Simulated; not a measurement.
# AlGaCl (quartet): wB97M-V, B2PLYP, RPA-PBE over vertical spin and charge gaps and displaced geometries, cc-pVDZ

Aim: run AlGaCl (quartet) with these functionals over vertical spin and charge gaps and displaced geometries, and hold them against the top wave-function level at the same points.

Method: cc-pVDZ, all electrons in the functionals, frozen cores in the correlation of double hybrids and RPA; program: unnamed code, Gaussian basis.

To be run: wB97M-V, B2PLYP, RPA-PBE, at charge 0, quartet; charge 0, doublet; charge 0, sextet; charge 1, triplet; charge 1, quintet; displaced geometry v1; displaced geometry v2.

36 further runs of the same task are left out: 11 for a known fault of the program, 13 that didn't finish, 12 set aside as unsound or not needed.

## (1) What is computed

The geometry is a PBE0/def2-TZVP stationary point (not a proven minimum). No spin-orbit coupling is included. The filled d shell of Ga may be among the frozen orbitals whatever the setting's name suggests; the logs give the count.

3 atoms, charge 0, spin multiplicity 4.

Atoms are counted from 1 here; the program's logs count them from 0.

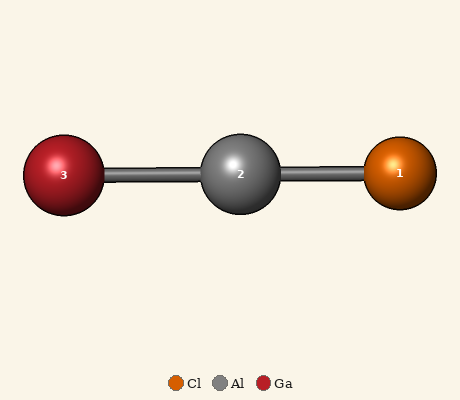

The geometry (chlorine orange, aluminium grey, gallium red); atoms are numbered from 1 in the order of the file.

No dispersion term is added; wB97M-V holds VV10 nonlocal correlation.

The geometry shown and the zero of energy belong to the point charge 0, quartet. The yardstick, UCCSDT(Q), and other wave-function levels (R restricted, U unrestricted, valence and pair active spaces) come from earlier runs.

## (2) wB97M-V, charge 0, quartet

Input file in.yaml:

```yaml
crystal:
  periodic: [false, false, false]
  atoms:
    - {symbol: Cl, position_ang: [0.000000, 0.000000, -2.166000]}
    - {symbol: Al, position_ang: [0.000000, 0.000000, -0.075200]}
    - {symbol: Ga, position_ang: [0.000000, 0.000000, 2.241200]}
basis:
  gaussian: {orbitals: cc-pVDZ}
magnetization: {spin_polarized: true, initial_magnetization: 3}
hamiltonian: {xc: {name: wB97M-V}}
output: {orbitals: {seedname: orbitals}}
```

Command:

```
> dft run in.yaml --threads 1 --pin off --events-out ev --progress --plain --max-ram 2393MiB
```

The program printed (excerpt; [...] marks lines left out):

```text
Functional definition: wB97M-V
  name "wB97M-V"
  cite "Mardirossian & Head-Gordon, J. Chem. Phys. 144, 214110 (2016) doi:10.1063/1.4952647"
  cite "Becke, J. Chem. Phys. 107, 8554 (1997) doi:10.1063/1.475007"
  cite "Vydrov & Van Voorhis, J. Chem. Phys. 133, 244103 (2010) doi:10.1063/1.3521275"
  # Of w^i u^j: cxij and so on, Table III.
[...]
  gx(w, u) = 1 - cx + cx01*u + cx10*w
  gss(w, u) = css00 + css04*u^4 + css10*w + css20*w^2 + css43*w^4*u^3
  gos(w, u) = cos00 + cos10*w + (cos20 + cos21*u)*w^2 + (cos60 + cos61*u)*w^6
[...]
      + integral(e_c_pw_mod_opposite_spin*gos(b97_w_opposite, b97_u_opposite)) + vv10(b, c)
700 factors; integrals over basis functions are off by at most 9.1e-4 eV
186 factors; integrals over basis functions are off by at most 2.3e-5 eV
[...]
mean field -71492.21222631 eV, -2627.2903401550 hartree, gradient 5.2e-5 eV, S^2 3.755579; 0 other end points of the search recorded, 0 dependent functions left out
reference -71492.21225966 eV, -2627.2903413807 hartree; 32, 29 occupied and 31, 34 virtual orbitals, 700 factors
Total energy: -71492.21225966 eV, -2627.2903413807 hartree
```

Wall time 18 s (1 thread of Arm Neoverse V1, shared host); peak memory 0.31 GiB.

From the report: ⟨S²⟩ of the determinant 3.756 (pure quartet: 3.75).

## (3) wB97M-V, charge 0, doublet

in.yaml, as its differences from that of step 2:

```diff
@@ -8,3 +8,3 @@
   gaussian: {orbitals: cc-pVDZ}
-magnetization: {spin_polarized: true, initial_magnetization: 3}
+magnetization: {spin_polarized: true, initial_magnetization: 1}
 hamiltonian: {xc: {name: wB97M-V}}
```

Launched as before.

The program printed (excerpt; [...] marks lines left out):

```text
Functional definition: wB97M-V
  name "wB97M-V"
  cite "Mardirossian & Head-Gordon, J. Chem. Phys. 144, 214110 (2016) doi:10.1063/1.4952647"
  cite "Becke, J. Chem. Phys. 107, 8554 (1997) doi:10.1063/1.475007"
  cite "Vydrov & Van Voorhis, J. Chem. Phys. 133, 244103 (2010) doi:10.1063/1.3521275"
  # Of w^i u^j: cxij and so on, Table III.
[...]
  gx(w, u) = 1 - cx + cx01*u + cx10*w
  gss(w, u) = css00 + css04*u^4 + css10*w + css20*w^2 + css43*w^4*u^3
  gos(w, u) = cos00 + cos10*w + (cos20 + cos21*u)*w^2 + (cos60 + cos61*u)*w^6
[...]
      + integral(e_c_pw_mod_opposite_spin*gos(b97_w_opposite, b97_u_opposite)) + vv10(b, c)
700 factors; integrals over basis functions are off by at most 9.1e-4 eV
186 factors; integrals over basis functions are off by at most 2.3e-5 eV
[...]
mean field -71493.31763528 eV, -2627.3309631852 hartree, gradient 3.0e-5 eV, S^2 0.751671; 1 other end points of the search recorded, 0 dependent functions left out
reference -71493.31767068 eV, -2627.3309644863 hartree; 31, 30 occupied and 32, 33 virtual orbitals, 700 factors
Total energy: -71493.31767068 eV, -2627.3309644863 hartree
```

Wall time 20 s (1 thread of Arm Neoverse V1, shared host); peak memory 0.31 GiB.

From the report: ⟨S²⟩ of the determinant 0.752 (pure doublet: 0.75).

From charge 0, quartet: -1.105 eV.

## (4) wB97M-V, charge 0, sextet

in.yaml, as its differences from that of step 3:

```diff
@@ -8,3 +8,3 @@
   gaussian: {orbitals: cc-pVDZ}
-magnetization: {spin_polarized: true, initial_magnetization: 1}
+magnetization: {spin_polarized: true, initial_magnetization: 5}
 hamiltonian: {xc: {name: wB97M-V}}
```

The command is unchanged.

The program printed (excerpt; [...] marks lines left out):

```text
Functional definition: wB97M-V
  name "wB97M-V"
  cite "Mardirossian & Head-Gordon, J. Chem. Phys. 144, 214110 (2016) doi:10.1063/1.4952647"
  cite "Becke, J. Chem. Phys. 107, 8554 (1997) doi:10.1063/1.475007"
  cite "Vydrov & Van Voorhis, J. Chem. Phys. 133, 244103 (2010) doi:10.1063/1.3521275"
  # Of w^i u^j: cxij and so on, Table III.
[...]
  gx(w, u) = 1 - cx + cx01*u + cx10*w
  gss(w, u) = css00 + css04*u^4 + css10*w + css20*w^2 + css43*w^4*u^3
  gos(w, u) = cos00 + cos10*w + (cos20 + cos21*u)*w^2 + (cos60 + cos61*u)*w^6
[...]
      + integral(e_c_pw_mod_opposite_spin*gos(b97_w_opposite, b97_u_opposite)) + vv10(b, c)
700 factors; integrals over basis functions are off by at most 9.1e-4 eV
186 factors; integrals over basis functions are off by at most 2.3e-5 eV
[...]
mean field -71484.78578031 eV, -2627.0174232984 hartree, gradient 2.0e-5 eV, S^2 8.752036; 3 other end points of the search recorded, 0 dependent functions left out
reference -71484.78581366 eV, -2627.0174245238 hartree; 33, 28 occupied and 30, 35 virtual orbitals, 700 factors
Total energy: -71484.78581366 eV, -2627.0174245238 hartree
```

It took 25 s on 1 thread of Arm Neoverse V1, shared host; peak memory 0.31 GiB.

From the report: ⟨S²⟩ of the determinant 8.752 (pure sextet: 8.75).

From charge 0, quartet: +7.426 eV.

## (5) wB97M-V, charge 1, triplet

in.yaml, as its differences from that of step 4:

```diff
@@ -8,3 +8,4 @@
   gaussian: {orbitals: cc-pVDZ}
-magnetization: {spin_polarized: true, initial_magnetization: 5}
+total_charge: 1
+magnetization: {spin_polarized: true, initial_magnetization: 2}
 hamiltonian: {xc: {name: wB97M-V}}
```

Launched as before.

The program printed (excerpt; [...] marks lines left out):

```text
Functional definition: wB97M-V
  name "wB97M-V"
  cite "Mardirossian & Head-Gordon, J. Chem. Phys. 144, 214110 (2016) doi:10.1063/1.4952647"
  cite "Becke, J. Chem. Phys. 107, 8554 (1997) doi:10.1063/1.475007"
  cite "Vydrov & Van Voorhis, J. Chem. Phys. 133, 244103 (2010) doi:10.1063/1.3521275"
  # Of w^i u^j: cxij and so on, Table III.
[...]
  gx(w, u) = 1 - cx + cx01*u + cx10*w
  gss(w, u) = css00 + css04*u^4 + css10*w + css20*w^2 + css43*w^4*u^3
  gos(w, u) = cos00 + cos10*w + (cos20 + cos21*u)*w^2 + (cos60 + cos61*u)*w^6
[...]
      + integral(e_c_pw_mod_opposite_spin*gos(b97_w_opposite, b97_u_opposite)) + vv10(b, c)
700 factors; integrals over basis functions are off by at most 9.1e-4 eV
186 factors; integrals over basis functions are off by at most 2.3e-5 eV
[...]
mean field -71485.32768077 eV, -2627.0373377728 hartree, gradient 3.9e-5 eV, S^2 2.005467; 0 other end points of the search recorded, 0 dependent functions left out
reference -71485.32771827 eV, -2627.0373391512 hartree; 31, 29 occupied and 32, 34 virtual orbitals, 700 factors
Total energy: -71485.32771827 eV, -2627.0373391512 hartree
```

Wall time 19 s (1 thread of Arm Neoverse V1, shared host); peak memory 0.31 GiB.

From the report: ⟨S²⟩ of the determinant 2.005 (pure triplet: 2.00).

From charge 0, quartet: +6.885 eV.

## (6) wB97M-V, charge 1, quintet

in.yaml, as its differences from that of step 5:

```diff
@@ -9,3 +9,3 @@
 total_charge: 1
-magnetization: {spin_polarized: true, initial_magnetization: 2}
+magnetization: {spin_polarized: true, initial_magnetization: 4}
 hamiltonian: {xc: {name: wB97M-V}}
```

Same command.

The program printed (excerpt; [...] marks lines left out):

```text
Functional definition: wB97M-V
  name "wB97M-V"
  cite "Mardirossian & Head-Gordon, J. Chem. Phys. 144, 214110 (2016) doi:10.1063/1.4952647"
  cite "Becke, J. Chem. Phys. 107, 8554 (1997) doi:10.1063/1.475007"
  cite "Vydrov & Van Voorhis, J. Chem. Phys. 133, 244103 (2010) doi:10.1063/1.3521275"
  # Of w^i u^j: cxij and so on, Table III.
[...]
  gx(w, u) = 1 - cx + cx01*u + cx10*w
  gss(w, u) = css00 + css04*u^4 + css10*w + css20*w^2 + css43*w^4*u^3
  gos(w, u) = cos00 + cos10*w + (cos20 + cos21*u)*w^2 + (cos60 + cos61*u)*w^6
[...]
      + integral(e_c_pw_mod_opposite_spin*gos(b97_w_opposite, b97_u_opposite)) + vv10(b, c)
700 factors; integrals over basis functions are off by at most 9.1e-4 eV
186 factors; integrals over basis functions are off by at most 2.3e-5 eV
[...]
mean field -71479.86622109 eV, -2626.8366328317 hartree, gradient 9.2e-6 eV, S^2 6.003886; 1 other end points of the search recorded, 0 dependent functions left out
reference -71479.86625728 eV, -2626.8366341617 hartree; 32, 28 occupied and 31, 35 virtual orbitals, 700 factors
Total energy: -71479.86625728 eV, -2626.8366341617 hartree
```

It took 29 s on 1 thread of Arm Neoverse V1, shared host; peak memory 0.32 GiB.

From the report: ⟨S²⟩ of the determinant 6.004 (pure quintet: 6.00).

From charge 0, quartet: +12.346 eV.

## (7) wB97M-V, displaced geometry v1

Input file in.yaml:

```yaml
crystal:
  periodic: [false, false, false]
  atoms:
    - {symbol: Cl, position_ang: [-0.015433, -0.009008, -2.144360]}
    - {symbol: Al, position_ang: [-0.016266, -0.025151, -0.064713]}
    - {symbol: Ga, position_ang: [0.031698, 0.034159, 2.209073]}
basis:
  gaussian: {orbitals: cc-pVDZ}
magnetization: {spin_polarized: true, initial_magnetization: 3}
hamiltonian: {xc: {name: wB97M-V}}
output: {orbitals: {seedname: orbitals}}
```

The command is unchanged.

The program printed (excerpt; [...] marks lines left out):

```text
Functional definition: wB97M-V
  name "wB97M-V"
  cite "Mardirossian & Head-Gordon, J. Chem. Phys. 144, 214110 (2016) doi:10.1063/1.4952647"
  cite "Becke, J. Chem. Phys. 107, 8554 (1997) doi:10.1063/1.475007"
  cite "Vydrov & Van Voorhis, J. Chem. Phys. 133, 244103 (2010) doi:10.1063/1.3521275"
  # Of w^i u^j: cxij and so on, Table III.
[...]
  gx(w, u) = 1 - cx + cx01*u + cx10*w
  gss(w, u) = css00 + css04*u^4 + css10*w + css20*w^2 + css43*w^4*u^3
  gos(w, u) = cos00 + cos10*w + (cos20 + cos21*u)*w^2 + (cos60 + cos61*u)*w^6
[...]
      + integral(e_c_pw_mod_opposite_spin*gos(b97_w_opposite, b97_u_opposite)) + vv10(b, c)
700 factors; integrals over basis functions are off by at most 9.3e-4 eV
186 factors; integrals over basis functions are off by at most 2.2e-5 eV
[...]
mean field -71492.20156150 eV, -2627.2899482303 hartree, gradient 5.4e-5 eV, S^2 3.755208; 0 other end points of the search recorded, 0 dependent functions left out
reference -71492.20159483 eV, -2627.2899494551 hartree; 32, 29 occupied and 31, 34 virtual orbitals, 700 factors
Total energy: -71492.20159483 eV, -2627.2899494551 hartree
```

It took 18 s on 1 thread of Arm Neoverse V1, shared host; peak memory 0.31 GiB.

From the report: ⟨S²⟩ of the determinant 3.755 (pure quartet: 3.75).

From charge 0, quartet: +0.011 eV.

## (8) wB97M-V, displaced geometry v2

Input file in.yaml:

```yaml
crystal:
  periodic: [false, false, false]
  atoms:
    - {symbol: Cl, position_ang: [0.084376, 0.005225, -2.171002]}
    - {symbol: Al, position_ang: [-0.080498, 0.013599, -0.068609]}
    - {symbol: Ga, position_ang: [-0.003878, -0.018825, 2.239611]}
basis:
  gaussian: {orbitals: cc-pVDZ}
magnetization: {spin_polarized: true, initial_magnetization: 3}
hamiltonian: {xc: {name: wB97M-V}}
output: {forces: true, orbitals: {seedname: orbitals}}
```

Launched as before.

The program printed (excerpt; [...] marks lines left out):

```text
Functional definition: wB97M-V
  name "wB97M-V"
  cite "Mardirossian & Head-Gordon, J. Chem. Phys. 144, 214110 (2016) doi:10.1063/1.4952647"
  cite "Becke, J. Chem. Phys. 107, 8554 (1997) doi:10.1063/1.475007"
  cite "Vydrov & Van Voorhis, J. Chem. Phys. 133, 244103 (2010) doi:10.1063/1.3521275"
  # Of w^i u^j: cxij and so on, Table III.
[...]
  gx(w, u) = 1 - cx + cx01*u + cx10*w
  gss(w, u) = css00 + css04*u^4 + css10*w + css20*w^2 + css43*w^4*u^3
  gos(w, u) = cos00 + cos10*w + (cos20 + cos21*u)*w^2 + (cos60 + cos61*u)*w^6
[...]
      + integral(e_c_pw_mod_opposite_spin*gos(b97_w_opposite, b97_u_opposite)) + vv10(b, c)
700 factors; integrals over basis functions are off by at most 9.1e-4 eV
186 factors; integrals over basis functions are off by at most 2.3e-5 eV
[...]
mean field -71492.21466885 eV, -2627.2904299166 hartree, gradient 4.4e-5 eV, S^2 3.755632; 0 other end points of the search recorded, 0 dependent functions left out
[...]
reference -71492.21470238 eV, -2627.2904311488 hartree; 32, 29 occupied and 31, 34 virtual orbitals, 700 factors
Total energy: -71492.21470238 eV, -2627.2904311488 hartree
Atom 0 at     0.084376     0.005225    -2.171002 Å, force    -0.022330     0.005410    -0.207546 eV/Å
Atom 1 at    -0.080498     0.013599    -0.068609 Å, force     0.059583    -0.011974     0.270519 eV/Å
Atom 2 at    -0.003878    -0.018825     2.239611 Å, force    -0.037253     0.006565    -0.062973 eV/Å
Dipole moment:    -0.018277     0.001647     0.150303 e Å
```

It took 20 s on 1 thread of Arm Neoverse V1, shared host; peak memory 0.31 GiB.

From the report: ⟨S²⟩ of the determinant 3.756 (pure quartet: 3.75).

From charge 0, quartet: -0.002 eV.

## (9) B2PLYP, charge 0, quartet

Input file in.yaml:

```yaml
crystal:
  periodic: [false, false, false]
  atoms:
    - {symbol: Cl, position_ang: [0.000000, 0.000000, -2.166000]}
    - {symbol: Al, position_ang: [0.000000, 0.000000, -0.075200]}
    - {symbol: Ga, position_ang: [0.000000, 0.000000, 2.241200]}
basis:
  gaussian: {orbitals: cc-pVDZ}
magnetization: {spin_polarized: true, initial_magnetization: 3}
hamiltonian: {xc: {name: B2PLYP}}
correlation: {electrons: outside_noble_gas}
```

The command is unchanged.

The program printed (excerpt; [...] marks lines left out):

```text
Functional definition: B2PLYP
  name "B2PLYP"
  cite "Grimme, J. Chem. Phys. 124, 034108 (2006) doi:10.1063/1.2148954"
  cite "Becke, Phys. Rev. A 38, 3098 (1988) doi:10.1103/PhysRevA.38.3098"
  cite "Lee, Yang & Parr, Phys. Rev. B 37, 785 (1988) doi:10.1103/PhysRevB.37.785"
[...]
700 factors; integrals over basis functions are off by at most 9.1e-4 eV
[...]
mean field -71475.62841037 eV, -2626.6808961601 hartree, gradient 3.4e-6 eV, S^2 3.759040; 0 other end points of the search recorded, 0 dependent functions left out
24 core orbitals not correlated: weight in the atoms' cores, before any rotation towards them, 0.999 or more for the frozen orbitals, at most 0.001 for the correlated occupied ones
reference -71475.62854041 eV, -2626.6809009391 hartree; 8, 5 occupied and 31, 34 virtual orbitals, 700 factors
second order -7.20694833 eV of doubles, -0.00000000 eV of singles
Total energy: -71477.57441646 eV, -2626.7524105649 hartree
```

Wall time 4.8 s (1 thread of Arm Neoverse V1, shared host).

From the report: ⟨S²⟩ of the determinant 3.759 (pure quartet: 3.75).

## (10) B2PLYP, charge 0, doublet

in.yaml, as its differences from that of step 9:

```diff
@@ -8,3 +8,3 @@
   gaussian: {orbitals: cc-pVDZ}
-magnetization: {spin_polarized: true, initial_magnetization: 3}
+magnetization: {spin_polarized: true, initial_magnetization: 1}
 hamiltonian: {xc: {name: B2PLYP}}
```

Launched as before.

The program printed (excerpt; [...] marks lines left out):

```text
Functional definition: B2PLYP
  name "B2PLYP"
  cite "Grimme, J. Chem. Phys. 124, 034108 (2006) doi:10.1063/1.2148954"
  cite "Becke, Phys. Rev. A 38, 3098 (1988) doi:10.1103/PhysRevA.38.3098"
  cite "Lee, Yang & Parr, Phys. Rev. B 37, 785 (1988) doi:10.1103/PhysRevB.37.785"
[...]
700 factors; integrals over basis functions are off by at most 9.1e-4 eV
[...]
mean field -71476.42792991 eV, -2626.7102779612 hartree, gradient 4.4e-6 eV, S^2 0.756246; 2 other end points of the search recorded, 0 dependent functions left out
24 core orbitals not correlated: weight in the atoms' cores, before any rotation towards them, 0.999 or more for the frozen orbitals, at most 0.001 for the correlated occupied ones
reference -71476.42805957 eV, -2626.7102827263 hartree; 7, 6 occupied and 32, 33 virtual orbitals, 700 factors
second order -7.56773090 eV of doubles, -0.00000000 eV of singles
Total energy: -71478.47134692 eV, -2626.7853721512 hartree
```

Wall time 8.5 s (1 thread of Arm Neoverse V1, shared host).

From the report: ⟨S²⟩ of the determinant 0.756 (pure doublet: 0.75).

From charge 0, quartet: -0.897 eV.

## (11) B2PLYP, charge 0, sextet

in.yaml, as its differences from that of step 10:

```diff
@@ -8,3 +8,3 @@
   gaussian: {orbitals: cc-pVDZ}
-magnetization: {spin_polarized: true, initial_magnetization: 1}
+magnetization: {spin_polarized: true, initial_magnetization: 5}
 hamiltonian: {xc: {name: B2PLYP}}
```

The command is unchanged.

The program printed (excerpt; [...] marks lines left out):

```text
Functional definition: B2PLYP
  name "B2PLYP"
  cite "Grimme, J. Chem. Phys. 124, 034108 (2006) doi:10.1063/1.2148954"
  cite "Becke, Phys. Rev. A 38, 3098 (1988) doi:10.1103/PhysRevA.38.3098"
  cite "Lee, Yang & Parr, Phys. Rev. B 37, 785 (1988) doi:10.1103/PhysRevB.37.785"
[...]
700 factors; integrals over basis functions are off by at most 9.1e-4 eV
[...]
mean field -71468.76187071 eV, -2626.4285554819 hartree, gradient 2.5e-6 eV, S^2 8.753888; 13 other end points of the search recorded, 0 dependent functions left out
24 core orbitals not correlated: weight in the atoms' cores, before any rotation towards them, 0.998 or more for the frozen orbitals, at most 0.002 for the correlated occupied ones
reference -71468.76199461 eV, -2626.4285600350 hartree; 9, 4 occupied and 30, 35 virtual orbitals, 700 factors
second order -6.39878014 eV of doubles, -0.00000000 eV of singles
Total energy: -71470.48966524 eV, -2626.4920507599 hartree
```

It took 18 s on 1 thread of Arm Neoverse V1, shared host.

From the report: ⟨S²⟩ of the determinant 8.754 (pure sextet: 8.75).

From charge 0, quartet: +7.085 eV.

## (12) B2PLYP, charge 1, triplet

in.yaml, as its differences from that of step 11:

```diff
@@ -8,3 +8,4 @@
   gaussian: {orbitals: cc-pVDZ}
-magnetization: {spin_polarized: true, initial_magnetization: 5}
+total_charge: 1
+magnetization: {spin_polarized: true, initial_magnetization: 2}
 hamiltonian: {xc: {name: B2PLYP}}
```

The command is unchanged.

The program printed (excerpt; [...] marks lines left out):

```text
Functional definition: B2PLYP
  name "B2PLYP"
  cite "Grimme, J. Chem. Phys. 124, 034108 (2006) doi:10.1063/1.2148954"
  cite "Becke, Phys. Rev. A 38, 3098 (1988) doi:10.1103/PhysRevA.38.3098"
  cite "Lee, Yang & Parr, Phys. Rev. B 37, 785 (1988) doi:10.1103/PhysRevB.37.785"
[...]
700 factors; integrals over basis functions are off by at most 9.1e-4 eV
[...]
mean field -71468.86065053 eV, -2626.4321855734 hartree, gradient 1.7e-6 eV, S^2 2.009378; 2 other end points of the search recorded, 0 dependent functions left out
24 core orbitals not correlated: weight in the atoms' cores, before any rotation towards them, 0.999 or more for the frozen orbitals, at most 0.001 for the correlated occupied ones
reference -71468.86078454 eV, -2626.4321904981 hartree; 7, 5 occupied and 32, 34 virtual orbitals, 700 factors
second order -6.70955172 eV of doubles, -0.00000000 eV of singles
Total energy: -71470.67236350 eV, -2626.4987647971 hartree
```

It took 7.5 s on 1 thread of Arm Neoverse V1, shared host.

From the report: ⟨S²⟩ of the determinant 2.009 (pure triplet: 2.00).

From charge 0, quartet: +6.902 eV.

## (13) B2PLYP, charge 1, quintet

in.yaml, as its differences from that of step 12:

```diff
@@ -9,3 +9,3 @@
 total_charge: 1
-magnetization: {spin_polarized: true, initial_magnetization: 2}
+magnetization: {spin_polarized: true, initial_magnetization: 4}
 hamiltonian: {xc: {name: B2PLYP}}
```

Same command.

The program printed (excerpt; [...] marks lines left out):

```text
Functional definition: B2PLYP
  name "B2PLYP"
  cite "Grimme, J. Chem. Phys. 124, 034108 (2006) doi:10.1063/1.2148954"
  cite "Becke, Phys. Rev. A 38, 3098 (1988) doi:10.1103/PhysRevA.38.3098"
  cite "Lee, Yang & Parr, Phys. Rev. B 37, 785 (1988) doi:10.1103/PhysRevB.37.785"
[...]
700 factors; integrals over basis functions are off by at most 9.1e-4 eV
[...]
mean field -71464.11346523 eV, -2626.2577297312 hartree, gradient 2.3e-6 eV, S^2 6.019636; 8 other end points of the search recorded, 0 dependent functions left out
24 core orbitals not correlated, not the lowest: weight in the atoms' cores, before any rotation towards them, 0.827 or more for the frozen orbitals, at most 0.173 for the correlated occupied ones
reference -71464.11359688 eV, -2626.2577345694 hartree; 8, 4 occupied and 31, 35 virtual orbitals, 700 factors
second order -6.02866985 eV of doubles, -0.00000000 eV of singles
Total energy: -71465.74133774 eV, -2626.3175529427 hartree
```

Run time: 19 s. Hardware: 1 thread of Arm Neoverse V1, shared host.

From the report: ⟨S²⟩ of the determinant 6.020 (pure quintet: 6.00).

From charge 0, quartet: +11.833 eV.

[end of part 1 of 2]
